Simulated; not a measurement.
**ZrSe: single-point calculation (part 1 of 2)**

ZrSe (slab, 6 atoms in the cell), computed with DFT PBEsol, scalar-relativistic, plane waves, PAW, spin-polarised.

The structure derives from a Materials Project entry. It belongs to a series of runs on one base structure; here: the slab alone at its places under the adsorbate. Figures and captions count atoms from 1; the log counts them from 0 in places.

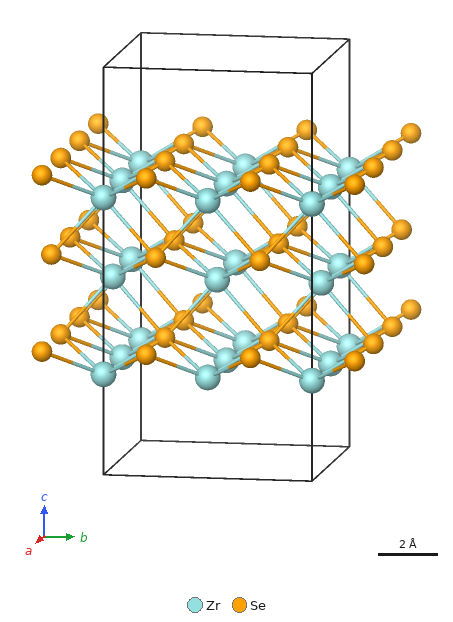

**Figure 1.** The input geometry (ball-and-stick view of the 2 × 2 repeat of the cell, with the vacuum cut short, seen slightly off an axis; bonded neighbours outside the cell are drawn too). Near neighbours in the crystal (not all of them lie inside the picture): Zr has 4 Se at 2.75 Å; Se has 6 Zr at 2.72 to 2.75 Å; Zr has 6 Se at 2.72 to 2.75 Å; Se has 4 Zr at 2.74 Å.

Input file
```yaml
crystal:
  lattice:
    - [3.57758974, 0.0, 0.0]
    - [0.0, 3.62877119, 0.0]
    - [0.0, 0.0, 29.389328325]
  atoms:
    - { symbol: Zr, position: [1.0, 0.0, 0.3402595626], spin: -0.65 }
    - { symbol: Se, position: [0.5, 0.5, 0.3754002533] }
    - { symbol: Zr, position: [0.5, 0.0, 0.4456816262] }
    - { symbol: Se, position: [0.0, 0.5, 0.4799863355] }
    - { symbol: Zr, position: [1.0, 0.0, 0.5491163539] }
    - { symbol: Se, position: [0.5, 0.5, 0.5838572007] }
basis:
  ecutwfc: 420.0
  fft_grid_basis: typed
kpoints:
  mp_grid: { grid: [7, 7, 1] }
hamiltonian:
  xc: pbesol
  pseudopotentials: { kind: paw }
scf:
  occupations: { method: gaussian, width: 0.05 }
output:
  forces: true
  eigenvalues: true
  populations: true
  write_density: true
  volumetric_format: npy
efield:
  axis: 3
  dipole_correction: true
  ramp_width: 0.04
magnetization:
  spin_polarized: true
```

Run as:
```bash
dft run input.yaml --threads 4 --pin off --max-ram 8847MiB --backend cpu --events-out ev --progress --plain --runs-dir out
```

Log
```
Engine: dft, x86_64-unknown-linux-gnu
Pseudopotentials: kind: paw
Pseudopotential: Zr, paw, valence charge 12, recommended cutoff 420 eV (normal), Zr.paw
Pseudopotential: Se, paw, valence charge 16, recommended cutoff 420 eV (normal), Se.paw
Functional definition: PBEsol
  exchange = pbesol_x
  correlation = pbesol_c
Crystal: 6 atoms, lattice volume = 381.540 Å³
Basis set: ecut = 420 eV, 7393 PW (Γ), exchange–correlation on 48×50×400 points (8 copies of the dense FFT grid, shifted against one another)
Bands: 51, of which v1, the nominal top of the filled ones, is band 42 counted from 1 (41 counted from 0)
Symmetry: 4 space group operations
k-points: 16 of 49
Non-local potential: Zr, projectors of the file, l = 0: 3, l = 1: 2, l = 2: 2, l = 3: 2
Non-local potential: Se, projectors of the file, l = 0: 2, l = 1: 2, l = 2: 3, l = 3: 1
PAW form: soft (Blöchl's): semilocal exchange-correlation on the pseudo side does not see the compensation charge
PAW frozen core: Zr, regenerated for the run's functional, and the local potential with it (the file was generated under x = pbe(κ = 0.804, μ = 0.2195149727645171), c = pbe(β = 0.06672455060314922))
PAW frozen core: Se, regenerated for the run's functional, and the local potential with it (the file was generated under x = pbe(κ = 0.804, μ = 0.2195149727645171), c = pbe(β = 0.06672455060314922))
PAW one-centre angular grid: Zr, 590 points (default); XC on 64 Gauss nodes
PAW one-centre angular grid: Se, 590 points (default); XC on 64 Gauss nodes
Initial density: superposition of atomic densities (neutral atoms: chi_scale 0, normalization atom)
Starting moments: Σ|m| = 0.65 μB on 1 of 6 sites
Initial wavefunctions: pseudopotential atomic-orbital guess
Functional: x = pbesol(κ = 0.804, μ = 0.12345679012345678), c = pbesol(β = 0.046)
SCF iter   1: F=—  HF=-28665.918454 eV  |F-HF|=—  |Δ(HF+E_count)|=         —  Δρ=1.06e-2 (↑8.72e-3 ↓1.06e-2)  dr2=1.35e1  dr2_m=2.98e-2  M=-0.212 μB ∫|m|=0.270 μB  β_m=0.45  ethr=3.10e-3  p=-0.000 e·Å  D=-1.06e-8 V/Å  ΔV_dip=0.00 eV  dr2_dipole=2.58e0  V_vac-E_F(+/−)=5.75/5.75 eV  ⟨swp⟩=7.8  Hψ=6235  notcnv=0
Mixer restart at iter 1: flushing history
efield: sawtooth ramp at fractional position 0.9421 (placed from the atoms, in the widest stretch of the axis that holds none; the zero of the levels goes with the place), width 0.0400; the density the first Hamiltonian is built on has a dipole p = -0.000 e·Å; the dipole correction subtracts the counter field D = -1.06e-8 V/Å, which shifts the + side's vacuum level by +0.00 eV against the − side's; the planar-averaged density in the ramp window peaks in size at 3.2e-6 e/Å³
preconditioner: auto → LDOS  [metal: Δε(μ)=0.031 eV  Ē_g=7.721 eV  σ=0.050 eV  W_gap=0.34  n_scr=62 (ndim 8)  ℏωp=10.4 eV  f_vac=0.621  D(μ)=4.74/eV (n_scr^D=14)]
spin=Collinear: LDOS preconditioning applied to the charge; magnetization (m = ρ↑ − ρ↓) channel mixes plain (no charge-response kernel on spin).
SCF iter   2: F=—  HF=-28665.221655 eV  |F-HF|=—  |Δ(HF+E_count)|=   6.97e-1  Δρ=6.80e-3 (↑6.10e-3 ↓6.80e-3)  dr2=5.34e0  dr2_m=7.18e-3  M=-0.317 μB ∫|m|=0.342 μB  β_m=0.56  ethr=3.10e-3  p=-0.015 e·Å  D=-7.07e-3 V/Å  ΔV_dip=0.21 eV  dr2_dipole=9.04e-1  V_vac-E_F(+/−)=5.30/5.09 eV  ⟨swp⟩=2.0  Hψ=2111  notcnv=0  defer=73
density mixer auto → msr1: a metal under ldos (density of states about μ 1.15 of a free-electron gas's, 62 screened modes)
SCF iter   3: F=—  HF=-28664.762535 eV  |F-HF|=—  |Δ(HF+E_count)|=   4.59e-1  Δρ=2.21e-3 (↑2.21e-3 ↓2.04e-3)  dr2=1.70e-1  dr2_m=1.20e-3  M=-0.439 μB ∫|m|=0.450 μB  β_m=0.61  ethr=3.10e-3  p=-0.051 e·Å  D=-2.41e-2 V/Å  ΔV_dip=0.71 eV  dr2_dipole=5.21e-2  V_vac-E_F(+/−)=4.79/4.08 eV  ⟨swp⟩=2.3  Hψ=2041  notcnv=0  defer=73
SCF iter   4: F=—  HF=-28664.777767 eV  |F-HF|=—  |Δ(HF+E_count)|=   1.52e-2  Δρ=1.12e-3 (↑1.12e-3 ↓1.11e-3)  dr2=1.67e-2  dr2_m=1.40e-3  M=-0.525 μB ∫|m|=0.541 μB  β_m=0.64  ethr=2.02e-4  p=-0.022 e·Å  D=-1.02e-2 V/Å  ΔV_dip=0.30 eV  dr2_dipole=1.04e-3  V_vac-E_F(+/−)=4.42/4.12 eV  ⟨swp⟩=3.2  Hψ=2732  notcnv=0  defer=78
SCF iter   5: F=—  HF=-28664.786084 eV  |F-HF|=—  |Δ(HF+E_count)|=   8.32e-3  Δρ=5.53e-4 (↑5.53e-4 ↓4.81e-4)  dr2=9.31e-3  dr2_m=5.67e-4  M=-0.573 μB ∫|m|=0.598 μB  β_m=0.63  ethr=1.99e-5  p=-0.025 e·Å  D=-1.20e-2 V/Å  ΔV_dip=0.35 eV  dr2_dipole=7.38e-4  V_vac-E_F(+/−)=4.48/4.13 eV  ⟨swp⟩=2.2  Hψ=2653  notcnv=0  defer=78
SCF iter   6: F=—  HF=-28664.789010 eV  |F-HF|=—  |Δ(HF+E_count)|=   2.93e-3  Δρ=5.18e-4 (↑5.18e-4 ↓4.58e-4)  dr2=5.02e-3  dr2_m=6.58e-4  M=-0.639 μB ∫|m|=0.669 μB  β_m=0.65  ethr=1.11e-5  p=-0.016 e·Å  D=-7.43e-3 V/Å  ΔV_dip=0.22 eV  dr2_dipole=2.23e-3  V_vac-E_F(+/−)=4.32/4.10 eV  ⟨swp⟩=2.0  Hψ=1984  notcnv=0  defer=79
SCF iter   7: F=—  HF=-28664.791664 eV  |F-HF|=—  |Δ(HF+E_count)|=   2.65e-3  Δρ=4.95e-4 (↑4.95e-4 ↓4.60e-4)  dr2=4.16e-3  dr2_m=6.96e-4  M=-0.699 μB ∫|m|=0.735 μB  β_m=0.83  ethr=5.98e-6  p=-0.022 e·Å  D=-1.04e-2 V/Å  ΔV_dip=0.31 eV  dr2_dipole=1.24e-3  V_vac-E_F(+/−)=4.37/4.06 eV  ⟨swp⟩=2.1  Hψ=1988  notcnv=0  defer=80
SCF iter   8: F=—  HF=-28664.799266 eV  |F-HF|=—  |Δ(HF+E_count)|=   7.60e-3  Δρ=7.59e-4 (↑6.64e-4 ↓7.59e-4)  dr2=3.78e-3  dr2_m=1.62e-3  M=-0.902 μB ∫|m|=0.950 μB  β_m=0.91  ethr=4.95e-6  p=-0.028 e·Å  D=-1.32e-2 V/Å  ΔV_dip=0.39 eV  dr2_dipole=1.76e-3  V_vac-E_F(+/−)=4.34/3.95 eV  ⟨swp⟩=2.7  Hψ=2851  notcnv=0  defer=81
SCF iter   9: F=—  HF=-28664.808478 eV  |F-HF|=—  |Δ(HF+E_count)|=   9.21e-3  Δρ=9.80e-4 (↑8.07e-4 ↓9.80e-4)  dr2=4.13e-3  dr2_m=2.66e-3  M=-1.144 μB ∫|m|=1.206 μB  β_m=0.63  ethr=4.50e-6  p=-0.039 e·Å  D=-1.84e-2 V/Å  ΔV_dip=0.54 eV  dr2_dipole=8.41e-4  V_vac-E_F(+/−)=4.38/3.84 eV  ⟨swp⟩=2.8  Hψ=3240  notcnv=0  defer=73
SCF iter  10: F=—  HF=-28664.814473 eV  |F-HF|=—  |Δ(HF+E_count)|=   5.99e-3  Δρ=9.23e-4 (↑6.88e-4 ↓9.23e-4)  dr2=7.48e-3  dr2_m=2.13e-3  M=-1.299 μB ∫|m|=1.363 μB  β_m=0.78  ethr=4.50e-6  p=-0.039 e·Å  D=-1.87e-2 V/Å  ΔV_dip=0.55 eV  dr2_dipole=1.80e-3  V_vac-E_F(+/−)=4.37/3.82 eV  ⟨swp⟩=2.2  Hψ=3031  notcnv=0  defer=73
SCF iter  11: F=—  HF=-28664.819662 eV  |F-HF|=—  |Δ(HF+E_count)|=   5.19e-3  Δρ=4.19e-4 (↑4.19e-4 ↓4.16e-4)  dr2=3.97e-3  dr2_m=4.15e-4  M=-1.431 μB ∫|m|=1.502 μB  β_m=0.88  ethr=4.50e-6  p=-0.041 e·Å  D=-1.93e-2 V/Å  ΔV_dip=0.57 eV  dr2_dipole=4.71e-4  V_vac-E_F(+/−)=4.35/3.78 eV  ⟨swp⟩=2.7  Hψ=3093  notcnv=0  defer=73
SCF iter  12: F=—  HF=-28664.818895 eV  |F-HF|=—  |Δ(HF+E_count)|=   7.67e-4  Δρ=5.24e-4 (↑5.24e-4 ↓4.92e-4)  dr2=4.59e-3  dr2_m=7.98e-4  M=-1.421 μB ∫|m|=1.484 μB  β_m=0.31  ethr=4.50e-6  p=-0.037 e·Å  D=-1.76e-2 V/Å  ΔV_dip=0.52 eV  dr2_dipole=1.93e-3  V_vac-E_F(+/−)=4.33/3.81 eV  ⟨swp⟩=2.2  Hψ=2959  notcnv=0  defer=72
SCF iter  13: F=—  HF=-28664.819944 eV  |F-HF|=—  |Δ(HF+E_count)|=   1.05e-3  Δρ=2.15e-4 (↑1.76e-4 ↓2.15e-4)  dr2=6.52e-3  dr2_m=4.87e-5  M=-1.454 μB ∫|m|=1.524 μB  β_m=0.57  ethr=4.50e-6  p=-0.038 e·Å  D=-1.79e-2 V/Å  ΔV_dip=0.53 eV  dr2_dipole=2.76e-3  V_vac-E_F(+/−)=4.33/3.80 eV  ⟨swp⟩=2.0  Hψ=2062  notcnv=0  defer=72
SCF iter  14: F=—  HF=-28664.818321 eV  |F-HF|=—  |Δ(HF+E_count)|=   1.62e-3  Δρ=5.10e-4 (↑4.71e-4 ↓5.10e-4)  dr2=2.58e-4  dr2_m=8.05e-4  M=-1.500 μB ∫|m|=1.584 μB  β_m=0.79  ethr=4.50e-6  p=-0.043 e·Å  D=-2.06e-2 V/Å  ΔV_dip=0.60 eV  dr2_dipole=2.26e-5  V_vac-E_F(+/−)=4.35/3.74 eV  ⟨swp⟩=2.4  Hψ=2792  notcnv=0  defer=75
SCF iter  15: F=—  HF=-28664.819172 eV  |F-HF|=—  |Δ(HF+E_count)|=   8.51e-4  Δρ=3.48e-4 (↑3.08e-4 ↓3.48e-4)  dr2=2.77e-4  dr2_m=3.61e-4  M=-1.427 μB ∫|m|=1.496 μB  β_m=0.63  ethr=3.08e-7  p=-0.040 e·Å  D=-1.90e-2 V/Å  ΔV_dip=0.56 eV  dr2_dipole=9.95e-5  V_vac-E_F(+/−)=4.35/3.79 eV  ⟨swp⟩=3.5  Hψ=3478  notcnv=0  defer=73
SCF iter  16: F=—  HF=-28664.819650 eV  |F-HF|=—  |Δ(HF+E_count)|=   4.77e-4  Δρ=1.36e-4 (↑1.27e-4 ↓1.36e-4)  dr2=1.55e-4  dr2_m=5.69e-5  M=-1.444 μB ∫|m|=1.517 μB  β_m=0.54  ethr=3.08e-7  p=-0.041 e·Å  D=-1.94e-2 V/Å  ΔV_dip=0.57 eV  dr2_dipole=7.46e-5  V_vac-E_F(+/−)=4.34/3.77 eV  ⟨swp⟩=2.6  Hψ=3007  notcnv=0  defer=73
SCF iter  17: F=—  HF=-28664.819716 eV  |F-HF|=—  |Δ(HF+E_count)|=   6.66e-5  Δρ=5.37e-5 (↑5.02e-5 ↓5.37e-5)  dr2=1.88e-5  dr2_m=8.90e-6  M=-1.451 μB ∫|m|=1.526 μB  β_m=0.63  ethr=1.84e-7  p=-0.042 e·Å  D=-1.98e-2 V/Å  ΔV_dip=0.58 eV  dr2_dipole=8.20e-6  V_vac-E_F(+/−)=4.35/3.76 eV  ⟨swp⟩=2.0  Hψ=2057  notcnv=0  defer=73
SCF iter  18: F=—  HF=-28664.819728 eV  |F-HF|=—  |Δ(HF+E_count)|=   1.21e-5  Δρ=7.69e-6 (↑7.69e-6 ↓5.94e-6)  dr2=1.10e-6  dr2_m=1.26e-7  M=-1.455 μB ∫|m|=1.531 μB  β_m=0.63  ethr=2.23e-8  p=-0.042 e·Å  D=-2.00e-2 V/Å  ΔV_dip=0.59 eV  dr2_dipole=4.06e-7  V_vac-E_F(+/−)=4.35/3.76 eV  ⟨swp⟩=2.7  Hψ=3015  notcnv=0  defer=73
SCF iter  19: F=—  HF=-28664.819729 eV  |F-HF|=—  |Δ(HF+E_count)|=   2.97e-7  Δρ=2.39e-6 (↑2.39e-6 ↓2.27e-6)  dr2=1.05e-7  dr2_m=1.19e-8  M=-1.455 μB ∫|m|=1.532 μB  β_m=0.76  ethr=1.31e-9  p=-0.042 e·Å  D=-2.00e-2 V/Å  ΔV_dip=0.59 eV  dr2_dipole=1.15e-8  V_vac-E_F(+/−)=4.35/3.76 eV  ⟨swp⟩=2.0  Hψ=2110  notcnv=0  defer=73
SCF iter  20: F=—  HF=-28664.819729 eV  |F-HF|=—  |Δ(HF+E_count)|=   9.97e-8  Δρ=8.96e-7 (↑5.05e-7 ↓8.96e-7)  dr2=4.45e-8  dr2_m=9.23e-10  M=-1.455 μB ∫|m|=1.532 μB  β_m=0.76  ethr=1.25e-10  p=-0.042 e·Å  D=-2.00e-2 V/Å  ΔV_dip=0.59 eV  dr2_dipole=1.55e-8  V_vac-E_F(+/−)=4.35/3.76 eV  ⟨swp⟩=2.6  Hψ=2160  notcnv=0  defer=73
SCF iter  21: F=-28664.819729 eV  HF=-28664.819729 eV  |F-HF|=1.12e-8  |Δ(HF+E_count)|=   7.09e-9  Δρ=3.46e-7 (↑2.69e-7 ↓3.46e-7)  dr2=1.17e-8  dr2_m=1.20e-10  M=-1.455 μB ∫|m|=1.532 μB  ethr=5.29e-11  p=-0.042 e·Å  D=-2.00e-2 V/Å  ΔV_dip=0.59 eV  dr2_dipole=4.65e-9  V_vac-E_F(+/−)=4.35/3.76 eV  ⟨swp⟩=12.3  Hψ=6638  notcnv=0
SCF 1 converged in 21 iterations: F = -28664.819729 eV  dr2 = 1.17e-8
  greatest PAW one-centre occupation: 1.000 electrons in one spin orbital (limit 2), on the Se atom at site 1 (counted from 0), in its partial waves of l = 2
```

Time and hardware: the PBEsol single point behind this (6 atoms in its input) needed 16 s of wall time on 4 threads of Intel Xeon 6975P-C (Granite Rapids), with a peak memory of 1.1 GiB. The host was shared, and the program was a development build.
